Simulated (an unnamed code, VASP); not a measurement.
# Cross-check of SrGeO3 between VASP and the unnamed code

Wanted: the spread between two codes on one cell, functional and k mesh. The cell comes out of the VASP series on this material, whose earlier steps may have relaxed, scaled or displaced it; both programs get it as it stands.

Calculated with the unnamed code; plane waves, with VASP 6.6.1 beside it; relaxation of cell and atoms at LDA.

## Step 1: The structure

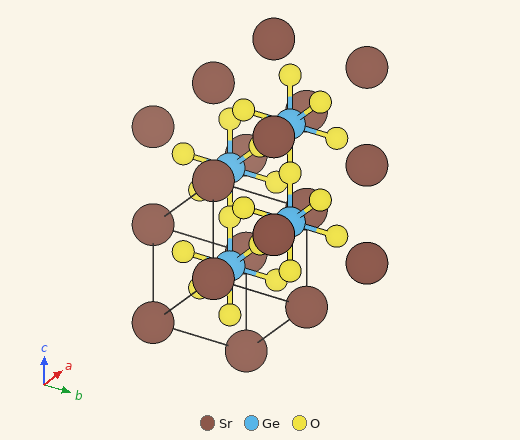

Start, viewed from a free direction; strontium brown, germanium blue, oxygen yellow. 2×1×2 cells are drawn. Some periodic images of atoms are drawn too.

Coordinates:

```xyz
5
Lattice="3.7731 0.0000 0.0000 0.0000 3.7731 0.0000 0.0000 0.0000 3.7731" Properties=species:S:1:pos:R:3 pbc="T T T"
Sr    0.0000    0.0000    0.0000
Ge    1.8865    1.8865    1.8865
O     0.0000    1.8865    1.8865
O     1.8865    0.0000    1.8865
O     1.8865    1.8865    0.0000
```

## Step 2: VASP: relaxation of cell and atoms, LDA

The relaxed volume is the usual yardstick between codes: its relative difference is about their pressure difference at one cell divided by the bulk modulus.

Lines of VASP's logs that name or quote its potential files are left out.

INCAR reads:

```
SYSTEM = SrGeO3
PREC = Accurate
ENCUT = 520
EDIFF = 1E-06
NELM = 100
ISMEAR = 0
SIGMA = 0.03
LREAL = .FALSE.
ALGO = Normal
GGA = CA
NBANDS = 27
LORBIT = 11
LWAVE = .FALSE.
LCHARG = .FALSE.
KPAR = 4
IBRION = 2
NSW = 50
ISIF = 3
EDIFFG = -0.004
```

POSCAR reads:

```
SrGeO3
1.0
    3.7730901413      0.0000000000      0.0000000000
    0.0000000000      3.7730901413      0.0000000000
    0.0000000000      0.0000000000      3.7730901413
Sr Ge O
1 1 3
Direct
    0.0000000000      0.0000000000      0.0000000000
    0.5000000000      0.5000000000      0.5000000000
    0.0000000000      0.5000000000      0.5000000000
    0.5000000000      0.0000000000      0.5000000000
    0.5000000000      0.5000000000      0.0000000000
```

KPOINTS reads:

```
Automatic mesh
0
Gamma
6 6 6
0 0 0
```

PAW data sets: Sr_sv, Ge_d and O (LDA family, release 64).

The run is started by

```
mpirun -np 4 vasp_std
```

Numbers of over 12 decimals in the logs are rounded to 6 here.

The program printed:

```text
[banner, memory and clock lines left out]
running    4 mpi-ranks, on    1 nodes
 distrk:  each k-point on    1 cores,    4 groups
 distr:  one band on    1 cores,    1 groups

 POSCAR found type information on POSCAR SrGeO
 POSCAR found :  3 types and       5 ions
 LDA part: xc-table for (Slater(with rela. corr.)+CA(PZ))
 , standard interpolation
 POSCAR, INCAR and KPOINTS ok, starting setup
 FFT: planning ... GRIDC
 FFT: planning ... GRID_SOFT
 FFT: planning ... GRID
 WAVECAR not read
 entering main loop
       N       E                     dE             d eps       ncg     rms          rms(c)
DAV:   1     0.399344704417E+03    0.39934E+03   -0.22758E+04  1399   0.330E+03
DAV:   2     0.961315979718E+01   -0.38973E+03   -0.37359E+03  1255   0.800E+02
DAV:   3    -0.383808479336E+02   -0.47994E+02   -0.47573E+02  1239   0.164E+02
DAV:   4    -0.404193296222E+02   -0.20385E+01   -0.20333E+01  1455   0.349E+01
DAV:   5    -0.405048962944E+02   -0.85567E-01   -0.85501E-01  1608   0.645E+00    0.213E+01
DAV:   6    -0.362786599206E+02    0.42262E+01   -0.18364E+01  1467   0.654E+01    0.177E+01
DAV:   7    -0.362084253674E+02    0.70235E-01   -0.10845E+00  1362   0.641E+00    0.945E+00
DAV:   8    -0.361395648649E+02    0.68861E-01   -0.19754E-01  1423   0.377E+00    0.907E-01
DAV:   9    -0.361330843080E+02    0.64806E-02   -0.33988E-02  1725   0.189E+00    0.254E-01
DAV:  10    -0.361331490421E+02   -0.64734E-04   -0.18901E-03  1473   0.324E-01    0.102E-01
DAV:  11    -0.361331667257E+02   -0.17684E-04   -0.28580E-04  1695   0.153E-01    0.409E-02
DAV:  12    -0.361331480994E+02    0.18626E-04   -0.11859E-04  1636   0.100E-01    0.724E-03
DAV:  13    -0.361331483552E+02   -0.25574E-06   -0.38042E-06  1311   0.127E-02
   1 F= -.36133148E+02 E0= -.36133148E+02  d E =-.361331E+02
 curvature:   0.00 expect dE= 0.000E+00 dE for cont linesearch  0.000E+00
 trial: gam= 0.00000 g(F)=  0.000E+00 g(S)=  0.163E-04 ort = 0.000E+00 (trialstep = 0.100E+01)
 search vector abs. value=  0.163E-04
 bond charge predicted
       N       E                     dE             d eps       ncg     rms          rms(c)
DAV:   1    -0.361332920419E+02   -0.14394E-03   -0.29215E-03  1561   0.771E-01    0.990E-02
DAV:   2    -0.361331796339E+02    0.11241E-03   -0.34094E-04  1508   0.188E-01    0.318E-02
DAV:   3    -0.361331558663E+02    0.23768E-04   -0.31953E-05  1554   0.115E-01    0.179E-02
DAV:   4    -0.361331519453E+02    0.39210E-05   -0.10098E-05  1815   0.383E-02    0.128E-02
DAV:   5    -0.361331517100E+02    0.23530E-06   -0.66549E-07   832   0.106E-02
   2 F= -.36133152E+02 E0= -.36133152E+02  d E =-.335482E-05
 trial-energy change:   -0.000003  1 .order   -0.000004   -0.000016    0.000008
 step:   0.6759(harm=  0.6759)  dis= 0.00000  next Energy=   -36.133154 (dE=-0.551E-05)
 reached required accuracy - stopping structural energy minimisation
```

From OUTCAR (step 2):

```text
ion  position               nearest neighbor table
   1  0.000  0.000  0.000-   3 2.67   4 2.67   5 2.67   3 2.67   4 2.67   3 2.67   5 2.67   3 2.67
                             4 2.67   5 2.67   4 2.67   5 2.67   2 3.27   2 3.27   2 3.27   2 3.27
   2  0.500  0.500  0.500-   3 1.89   4 1.89   5 1.89   5 1.89   4 1.89   3 1.89   1 3.27   1 3.27
                             1 3.27   1 3.27   1 3.27   1 3.27   1 3.27   1 3.27
   3  0.000  0.500  0.500-   2 1.89   2 1.89   1 2.67   1 2.67   1 2.67   1 2.67
   4  0.500  0.000  0.500-   2 1.89   2 1.89   1 2.67   1 2.67   1 2.67   1 2.67
   5  0.500  0.500  0.000-   2 1.89   2 1.89   1 2.67   1 2.67   1 2.67   1 2.67

  LATTYP: Found a simple cubic cell.
 ALAT       =     3.7730901413

 Subroutine GETGRP returns: Found 48 space group operations
 (whereof 48 operations were pure point group operations)

The static configuration has the point symmetry O_h .

 Found     20 irreducible k-points:

   k-points           NKPTS =     20   k-points in BZ     NKDIM =     20   number of bands    NBANDS=     27

   dimension x,y,z NGX =    28 NGY =   28 NGZ =   28
   dimension x,y,z NGXF=    56 NGYF=   56 NGZF=   56

   ENCUT  =  520.0 eV  38.22 Ry    6.18 a.u.   7.02  7.02  7.02*2*pi/ulx,y,z

   NELECT =      42.0000    total number of electrons

 k-points in reciprocal lattice and weights: Automatic mesh
   0.00000000  0.00000000  0.00000000       0.005
   0.16666667  0.00000000  0.00000000       0.028
   0.33333333  0.00000000  0.00000000       0.028
   0.50000000  0.00000000  0.00000000       0.014
   0.16666667  0.16666667  0.00000000       0.056
   0.33333333  0.16666667  0.00000000       0.111
   0.50000000  0.16666667  0.00000000       0.056
   0.33333333  0.33333333  0.00000000       0.056
   0.50000000  0.33333333  0.00000000       0.056
[...]
0.50000000  0.50000000  0.33333333       0.028
   0.50000000  0.50000000  0.50000000       0.005

 average (electrostatic) potential at core
       1 -33.1133       2 -74.9960       3 -70.1572       4 -70.1572       5 -70.1572

 E-fermi :   4.8134

 k-point     1 :       0.0000    0.0000    0.0000
  band No.  band energies     occupation
    ...
     17       3.2459      2.00000
     18       3.2459      2.00000
     19       3.8217      2.00000
     20       3.8217      2.00000
     21       3.8217      2.00000
     22       5.0856      0.00000
     23      10.0318      0.00000
     24      10.0318      0.00000
     25      11.8896      0.00000
     26      12.2416      0.00000
    ...

 k-point     2 :       0.1667    0.0000    0.0000
  band No.  band energies     occupation
    ...
     17       3.0422      2.00000
     18       3.0891      2.00000
     19       3.0891      2.00000
     20       3.6832      2.00000
     21       3.6832      2.00000
     22       6.2464      0.00000
     23      10.5438      0.00000
     24      10.5925      0.00000
     25      12.3990      0.00000
     26      12.5404      0.00000
    ...

 k-point     3 :       0.3333    0.0000    0.0000
  band No.  band energies     occupation
    ...
     17       2.4667      2.00000
     18       2.8750      2.00000
     19       2.8750      2.00000
     20       3.3612      2.00000
     21       3.3612      2.00000
     22       8.2970      0.00000
     23      11.7020      0.00000
     24      11.7640      0.00000
     25      12.7712      0.00000
     26      13.9866      0.00000
    ...

  Total        0.0113796      0.0113796      0.0113796      0.0000000     -0.0000000      0.0000000
  in kB        0.3396614      0.3396614      0.3396614      0.0000000     -0.0000000      0.0000000
  external PRESSURE =       0.3396614 kB  Pullay stress =       0.0000000 kB

  energy-cutoff  :      520.00
  volume of cell :       53.68
      direct lattice vectors                 reciprocal lattice vectors
     3.772226170 -0.000000000 -0.000000000     0.265095452  0.000000000 -0.000000000
    -0.000000000  3.772226170 -0.000000000     0.000000000  0.265095452 -0.000000000
     0.000000000  0.000000000  3.772226170     0.000000000  0.000000000  0.265095452

 POSITION                                       TOTAL-FORCE (eV/Angst)
 -----------------------------------------------------------------------------------
      0.00000      0.00000      0.00000         0.000000     -0.000000     -0.000000
      1.88611      1.88611      1.88611        -0.000000     -0.000000      0.000000
      0.00000      1.88611      1.88611        -0.000000     -0.000000      0.000000
      1.88611      0.00000      1.88611         0.000000      0.000000     -0.000000
      1.88611      1.88611     -0.00000        -0.000000     -0.000000     -0.000000
 -----------------------------------------------------------------------------------
    total drift:                                0.000000      0.000000      0.000000

  FREE ENERGIE OF THE ION-ELECTRON SYSTEM (eV)
  ---------------------------------------------------
  free  energy   TOTEN  =       -36.1331517100 eV

  energy  without entropy=      -36.1331517100  energy(sigma->0) =      -36.13315171

 reached required accuracy - stopping structural energy minimisation

 total charge
# of ion       s       p       d       tot
------------------------------------------
    1        2.003   5.809   0.258   8.070
    2        0.900   1.155  10.478  12.533
    3        1.542   3.532   0.000   5.074
    4        1.542   3.532   0.000   5.074
    5        1.542   3.532   0.000   5.074
--------------------------------------------------
tot          7.529  17.560  10.735  35.824

[... 3 further parts left out ...]
```

CONTCAR:

```
SrGeO3
   1.00000000000000
     3.7722261701102906   -0.0000000000000000   -0.0000000000000000
    -0.0000000000000000    3.7722261701102906   -0.0000000000000000
     0.0000000000000000    0.0000000000000000    3.7722261701102906
  Sr              Ge              O
     1     1     3
Direct
     0.0000000000000000    0.0000000000000000    0.0000000000000000
     0.5000000000000000    0.5000000000000000    0.5000000000000000
     0.0000000000000000    0.5000000000000000    0.5000000000000000
     0.5000000000000000    0.0000000000000000    0.5000000000000000
     0.5000000000000000    0.5000000000000000    0.0000000000000000
```

## Step 3: unnamed code: relaxation of cell and atoms, LDA

The unnamed code runs on its default PAW (the set named soft_2) files.

The same cell, functional (in two slightly different forms), mesh and smearing now go to the unnamed code, which takes its cutoff from its data sets.

input.yaml reads:

```yaml
crystal:
  lattice:
    - [3.7730901413, 0.0, 0.0]
    - [0.0, 3.7730901413, 0.0]
    - [0.0, 0.0, 3.7730901413]
  atoms:
    - { symbol: Sr, position: [0.0, 0.0, 0.0] }
    - { symbol: Ge, position: [0.5, 0.5, 0.5] }
    - { symbol: O, position: [0.0, 0.5, 0.5] }
    - { symbol: O, position: [0.5, 0.0, 0.5] }
    - { symbol: O, position: [0.5, 0.5, 0.0] }
hamiltonian:
  xc: lda
  pseudopotentials: { kind: paw }
kpoints:
  mp_grid: { grid: [6, 6, 6] }
scf:
  occupations: { method: gaussian, width: 0.03 }
relax:
  f_tol: 0.01
  max_steps: 60
  cell: { stress_tol: 0.05 }
output:
  forces: true
  stress: true
```

The run is started by

```
dft run input.yaml --threads 4 --pin off --max-ram 9216MiB --backend cpu --events-out ev --progress --plain --runs-dir out
```

The program printed:

```text
Engine: dft, x86_64-unknown-linux-gnu
Pseudopotentials: kind: paw
Pseudopotential: Sr, paw, valence charge 10, recommended cutoff 420 eV (normal), Sr.paw
Pseudopotential: Ge, paw, valence charge 14, recommended cutoff 420 eV (normal), Ge.paw
Pseudopotential: O, paw, valence charge 6, recommended cutoff 420 eV (normal), O.paw
Functional definition: SPW92
  exchange = slater_x
  correlation = pw_c
Crystal: 5 atoms, lattice volume = 53.715 Å³
Basis set: ecut = 420 eV, 1021 PW (Γ)
Bands: 26, of which v1, the nominal top of the filled ones, is band 21 counted from 1 (20 counted from 0)
Symmetry: 48 space group operations
Space group: Pm-3m (ITA 221), of the structure as read, at distance tolerance 3.8e-5 Å
k-points: 20 of 216
Non-local potential: Sr, projectors of the file, l = 0: 3, l = 1: 2, l = 2: 2
Non-local potential: Ge, projectors of the file, l = 0: 2, l = 1: 2, l = 2: 3, l = 3: 1
Non-local potential: O, projectors of the file, l = 0: 2, l = 1: 2, l = 2: 1
PAW form: soft (Blöchl's): semilocal exchange-correlation on the pseudo side does not see the compensation charge
PAW frozen core: Sr, regenerated for the run's functional, and the local potential with it (the file was generated under x = pbe(κ = 0.804, μ = 0.219515), c = pbe(β = 0.066725))
PAW frozen core: Ge, regenerated for the run's functional, and the local potential with it (the file was generated under x = pbe(κ = 0.804, μ = 0.219515), c = pbe(β = 0.066725))
PAW frozen core: O, regenerated for the run's functional, and the local potential with it (the file was generated under x = pbe(κ = 0.804, μ = 0.219515), c = pbe(β = 0.066725))
PAW one-centre angular grid: Sr, 110 points (default); XC on 64 Gauss nodes
PAW one-centre angular grid: Ge, 590 points (default); XC on 64 Gauss nodes
PAW one-centre angular grid: O, 110 points (default); XC on 64 Gauss nodes
Initial density: superposition of atomic densities (neutral atoms: chi_scale 0, normalization atom), corrected by the library's trained network
Initial wavefunctions: pseudopotential atomic-orbital guess
Functional: x = slater, c = lda
SCF iter   1: F=—  HF=-9330.181226 eV  |F-HF|=—  |Δ(HF+E_count)|=         —  Δρ=1.57e-2  dr2=1.09e-1  ethr=1.77e-3  ⟨swp⟩=6.9  Hψ=2759  notcnv=0
preconditioner: auto → Resta (q_TF=auto, 2.619 Å⁻¹)  ε∞=3.5  [insulator: Δε(μ)=0.253 eV  Ē_g=20.743 eV  σ=0.030 eV  W_gap=1.00  n_scr=18 (ndim 8)  ℏωp=32.8 eV  f_vac=0.000  D(μ)=0.00/eV (n_scr^D=0)  ε∞_Penn≈3.5]
SCF iter   2: F=—  HF=-9330.147736 eV  |F-HF|=—  |Δ(HF+E_count)|=   3.35e-2  Δρ=3.74e-3  dr2=3.14e-3  ethr=2.59e-4  ⟨swp⟩=2.0  Hψ=931  notcnv=0  defer=18
SCF iter   3: F=—  HF=-9330.146831 eV  |F-HF|=—  |Δ(HF+E_count)|=   9.05e-4  Δρ=1.80e-3  dr2=8.68e-4  ethr=7.47e-6  ⟨swp⟩=1.9  Hψ=734  notcnv=0  defer=19
SCF iter   4: F=—  HF=-9330.146596 eV  |F-HF|=—  |Δ(HF+E_count)|=   2.35e-4  Δρ=2.92e-4  dr2=2.60e-5  ethr=2.07e-6  ⟨swp⟩=2.8  Hψ=904  notcnv=0  defer=19
SCF iter   5: F=—  HF=-9330.146576 eV  |F-HF|=—  |Δ(HF+E_count)|=   1.99e-5  Δρ=8.49e-5  dr2=3.01e-6  ethr=6.19e-8  ⟨swp⟩=2.0  Hψ=840  notcnv=0  defer=19
SCF iter   6: F=—  HF=-9330.146576 eV  |F-HF|=—  |Δ(HF+E_count)|=   2.03e-7  Δρ=2.13e-5  dr2=1.60e-7  ethr=7.16e-9  ⟨swp⟩=2.6  Hψ=923  notcnv=0  defer=19
SCF iter   7: F=-9330.146576 eV  HF=-9330.146576 eV  |F-HF|=3.97e-9  |Δ(HF+E_count)|=   3.76e-8  Δρ=3.77e-6  dr2=5.41e-9  ethr=2.38e-10  ⟨swp⟩=5.0  Hψ=1871  notcnv=0
SCF 1 converged in 7 iterations: F = -9330.146576 eV  dr2 = 5.41e-9
  greatest PAW one-centre occupation: 0.999 electrons in one spin orbital (limit 2), on the Ge atom at site 1 (counted from 0), in its partial waves of l = 2
relax step   1: F+E_penalty+E_count = -9330.14657613 eV  Δ(F+E_penalty+E_count) = +0.000e0 eV  max|allowed force component| = 2.026e-28 eV/Å  Δτ_max = 0.0000 Å  P = -1.522 GPa  Ω = 53.715 Å³  (7 SCF iters, dr2 threshold 1.00e-7 eV, accepted)
[...]
relax step   2: F+E_penalty+E_count = -9330.15006612 eV  Δ(F+E_penalty+E_count) = -3.490e-3 eV  max|allowed force component| = 3.298e-30 eV/Å  Δτ_max = 0.0000 Å  P = -0.395 GPa  Ω = 53.418 Å³  energy of the carried Pulay correction = +1.709e-3 eV  (4 SCF iters, dr2 threshold 5.00e-7 eV, accepted)
[...]
relax step   3: F+E_penalty+E_count = -9330.15079033 eV  Δ(F+E_penalty+E_count) = -7.242e-4 eV  max|allowed force component| = 6.732e-29 eV/Å  Δτ_max = 0.0000 Å  P = +0.005 GPa  Ω = 53.314 Å³  energy of the carried Pulay correction = +2.307e-3 eV  (4 SCF iters, dr2 threshold 3.91e-7 eV, accepted)
[...]
relax step   4: F+E_penalty+E_count = -9330.14818779 eV  Δ(F+E_penalty+E_count) = +2.603e-3 eV  max|allowed force component| = 6.185e-29 eV/Å  Δτ_max = 0.0000 Å  P = -0.060 GPa  Ω = 53.314 Å³  stress off target by 6.00e-2 GPa  SCF on the basis re-selected at this cell (its energy is not comparable with the rows above)  (5 SCF iters)
[...]
relax step   5: F+E_penalty+E_count = -9330.14828120 eV  Δ(F+E_penalty+E_count) = -9.340e-5 eV  max|allowed force component| = 3.514e-30 eV/Å  Δτ_max = 0.0000 Å  P = -0.001 GPa  Ω = 53.299 Å³  energy of the carried Pulay correction = +9.046e-5 eV  (4 SCF iters, dr2 threshold 9.00e-9 eV, accepted)
[...]
relax step   6: F+E_penalty+E_count = -9330.14828120 eV  Δ(F+E_penalty+E_count) = -6.476e-10 eV  max|allowed force component| = 1.173e-29 eV/Å  Δτ_max = 0.0000 Å  P = -0.002 GPa  Ω = 53.299 Å³  stress off target by 2.15e-3 GPa  SCF on the basis re-selected at this cell (its energy is not comparable with the rows above)  (5 SCF iters)
basis re-selected at this cell: Δ(F+E_penalty+E_count) = -6.476e-10 eV, ΔP = -0.001 GPa vs the last step (what re-selecting the basis moved, of the pressure what is left beyond the Pulay correction that the steps carried, after the strain that the cell walked since its last selection, with what the two solves' SCF thresholds leave and, on support functions, any second-order correction that the steps lacked; it is no  [...]
SCF converged after 5 iterations
Free energy (F): -9330.148281 eV
Harris-Foulkes:  -9330.148281 eV  (|F-HF|=1.82e-11)
Internal energy: -9330.148281 eV  (E = F + TS)
E sigma→0 (E₀):  -9330.148281 eV
Fermi energy:    11.232785 eV
--- Per-component energies (eV) ---
  E_band       = -91.864965
  E_kinetic    = 891.601423
  E_local      = -3620.688698  (includes V_loc(G=0)·N_el)
  E_nonlocal   = 785.978218
  E_hartree    = 1424.238637
  E_xc         = -467.689609
  E_vxc        = -511.595126  (∫ρ·V_xc dr)
  E_paw        = -4989.096951  (= ΣΔE_a)
  E_vpaw       = -485.645469  (= ΣTr[D̂ρ^β])
  E_aug_tail   = 0.007567  (compensation charges beyond the density's cutoff)
  E_ewald      = -3356.992095
  E_core_change = 2.493226  (= ΣΔE_core)
  E_smearing   = -0.000000  (= −TS)
  E_closure    = -0.000000  (closes the sum)
  Σ components = -9330.148281   (vs F -9330.148281, Δ=0.00e0)
--- Forces (eV/Å), atoms counted from 1 ---
  atom   1  Sr    -0.00000000     0.00000000    -0.00000000
  atom   2  Ge    -0.00000000     0.00000000     0.00000000
  atom   3  O     -0.00000000    -0.00000000    -0.00000000
  atom   4  O     -0.00000000     0.00000000     0.00000000
  atom   5  O      0.00000000     0.00000000     0.00000000
  max |Σ_I F_I| component: 2.02e-29 eV/Å
--- Stress (GPa, compression-positive) ---
       -0.002150      -0.000000       0.000000
       -0.000000      -0.002150       0.000000
        0.000000       0.000000      -0.002150
  P = ⅓ Tr σ = -0.0021 GPa (-0.021 kbar)
--- Relaxed structure (4 steps of the walk, 4 accepted, 2 SCFs on fresh bases) ---
  F+E_penalty+E_count = -9330.14828120 eV   max|allowed force component| = 1.173e-29 eV/Å   (the final SCF, on the basis selected at the relaxed cell)
  cell:  # Å, volume = 53.2988 Å³
    - [3.763332, 0, 0]
    - [0, 3.763332, 0]
    - [0, 0, 3.763332]
  atoms:
    - { symbol: Sr, position: [0, 0, 0] }
    - { symbol: Ge, position: [0.5, 0.5, 0.5] }
    - { symbol: O, position: [0, 0.5, 0.5] }
    - { symbol: O, position: [0.5, 0, 0.5] }
    - { symbol: O, position: [0.5, 0.5, 0] }
```

Elapsed: 1.8 s, on 4 threads of AMD EPYC 9R14 (Zen 4), shared host; peak memory 0.42 GiB; 5.5 s of CPU time.

## Step 4: Differences

Known differences besides the PAW data sets themselves: the two LDA forms differ slightly; both relaxations stop at a tolerance, which leaves soft axes loose, and VASP keeps its plane-wave basis; the cutoff is 420 eV in the unnamed code and 520 eV in VASP; the unnamed code makes its cores anew for this functional, VASP keeps those of its LDA data sets; the unnamed code adds a Pulay correction to the stress that steers its cell, VASP none. Total energies have different zeros and are not compared.

Compared:

| quantity | unnamed code | VASP | difference |
| --- | --- | --- | --- |
| volume (Å³) | 53.30 | 53.68 | -0.71 % |
| edge a after relaxation, in the typed setting (Å) | 3.763 | 3.772 | -0.24 % |

The walks stopped with 0.00 GPa left in the unnamed code and 0.03 GPa in VASP; each walk ends within a tolerance, so the volume difference is uncertain by about these residues over the bulk modulus, most in soft cells.

## Step 5: Summary of results

```yaml
difference_in_volume_relaxation_of_cell_and_atoms_lda: -0.71 %
```

The difference in volume is -0.71 % (relaxation of cell and atoms, LDA), within the 1.2 % picked in this series as the mark of a large difference, as far as the stopping tolerances let one tell. How closely two codes agree says nothing of how well the functional describes the real material.

[Lines on the potential files, build, host, timing and source positions are cut from VASP's logs without a mark.]

[Logs are printed without paths, hosts, clocks, repeated set-up lines and the standing remarks that a program may print on its own settings, such as how far it seeks lower states.]

[Hosts, paths, dates, database ids (printed as entryN), source tags and the programs' standing remarks are cut or masked in the printed files.]
